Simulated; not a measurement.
# Ca on the Ru site in P₄Ru: how the atoms around it move

Ca on the Ru site in P₄Ru, a crystal with space group P2₁/c: charge state +1, in a supercell of 40 atoms whose total spin moment was set to 1 μB. The atoms were relaxed with LDA.

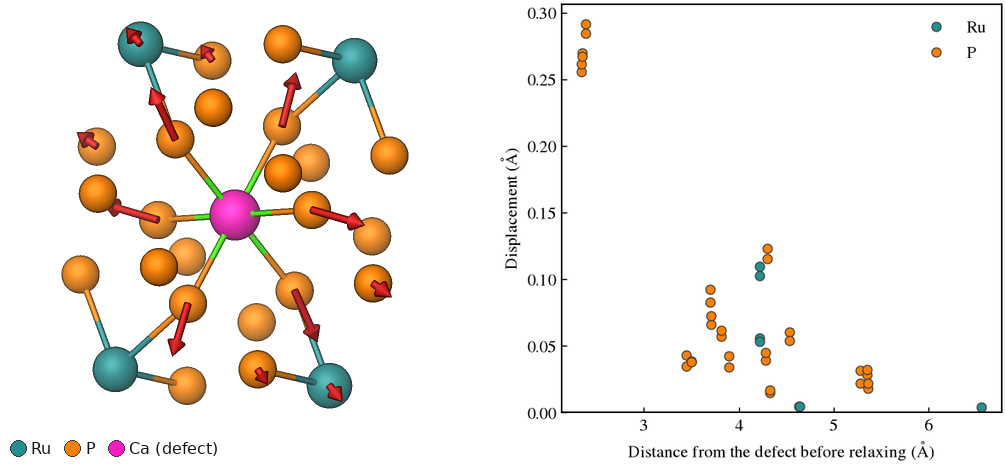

Left: the surroundings of the defect before relaxing, with arrows 5 times as long as the displacements. Right: how far each other atom moves.

The nearest neighbours of the Ca atom are six P. Their distance from it grows from 2.36 to 2.62 Å on average. The largest displacement of another atom is 0.29 Å; beyond 4.5 Å, half the shortest distance between a defect and its periodic image, no atom moves by more than 0.07 Å.

The run (relaxation of atoms, LDA, spin-polarised, CaP32Ru7, 40 atoms, charge +1, k-mesh 1×1×1, cutoff 420 eV) took 2.2 min on 2 threads of Arm Neoverse V2, shared host.
